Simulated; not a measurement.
# Band structure of HgSe

HgSe, cubic, space group F4̄3m (No. 216), a = 6.078 Å. The plot shows bands calculated with the PBE functional and spin–orbit coupling (a plane-wave cutoff of 420 eV and 8 × 8 × 8 k-points). Zero is the Fermi level.

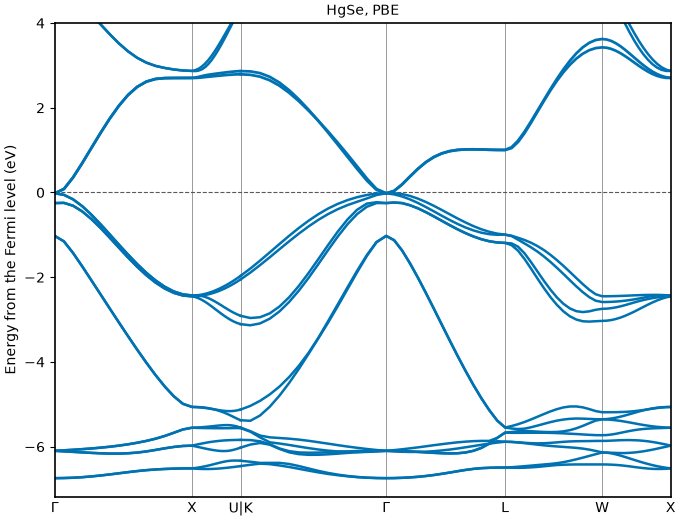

There is no gap: two bands pass through the Fermi level on the path. The lowest of them runs from −0.02 eV at Γ to 3.43 eV at W. Another, higher up, runs from −0.02 eV at Γ to 3.62 eV at W.

Run time: 52 s on 2 threads of Arm Neoverse V2, shared host (SCF, bands and DOS, PBE, spin-orbit, HgSe, 2 atoms, k-mesh 8×8×8, cutoff 420 eV, dense mesh 14×14×14).
